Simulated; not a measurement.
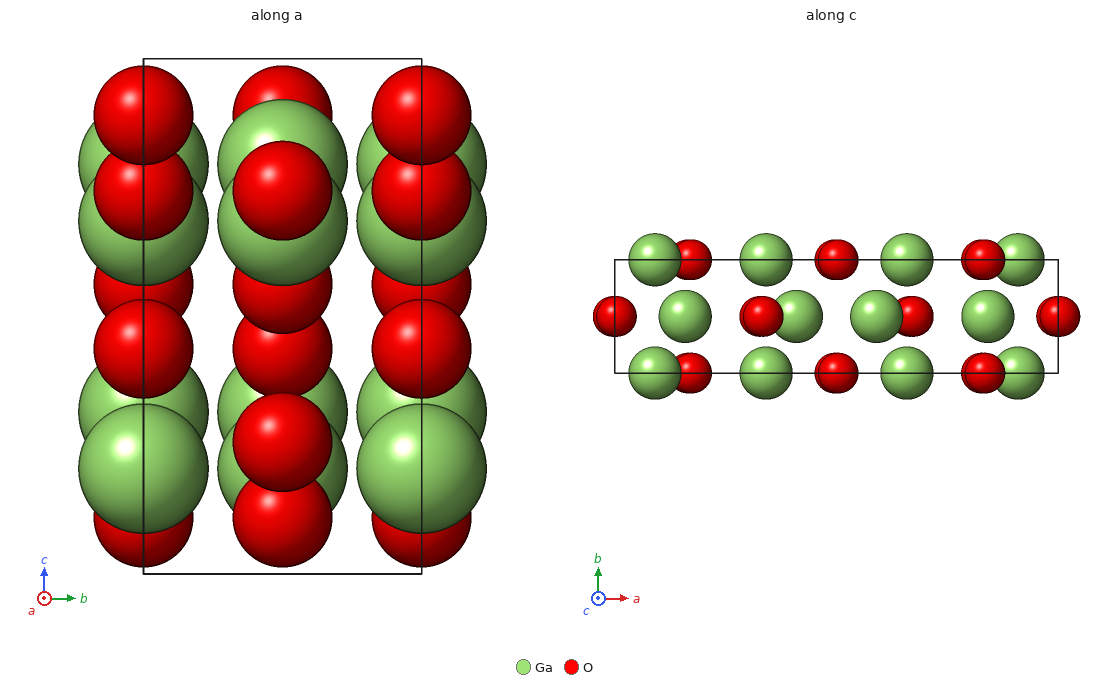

A spheres-only picture of a crystal structure, seen along the a axis and along the c axis. Lines trace the edges of the conventional unit cell.

Ga₂O₃, space group C2/m (No. 12), a = 12.28 Å, b = 3.05 Å, c = 5.81 Å, α = 90.00°, β = 103.71°, γ = 90.00°.

Setup: DFT PBEsol, scalar-relativistic, plane waves, PAW; a plane-wave cutoff of 420 eV, k-points about 0.21 Å⁻¹ apart, Gaussian smearing of 0.01 eV, no spin polarisation.

Question: What does the calculation say: metal or gapped?

Answer: A semiconductor at this level, with a gap of 2.22 eV.

Question: State the hydrostatic pressure.

Answer: The computed pressure is 0.0 GPa, close to zero.

Provenance: a structure listed in the Materials Project. Earlier steps of the study may have refined or changed the cell and positions. It went into a calculation with the program.

Timing: the run behind this (10 atoms in its input) took 1.7 min of wall time on 4 threads of AMD EPYC (Zen 3), with a peak memory of 0.94 GiB. The host was shared, and the program was a development build.
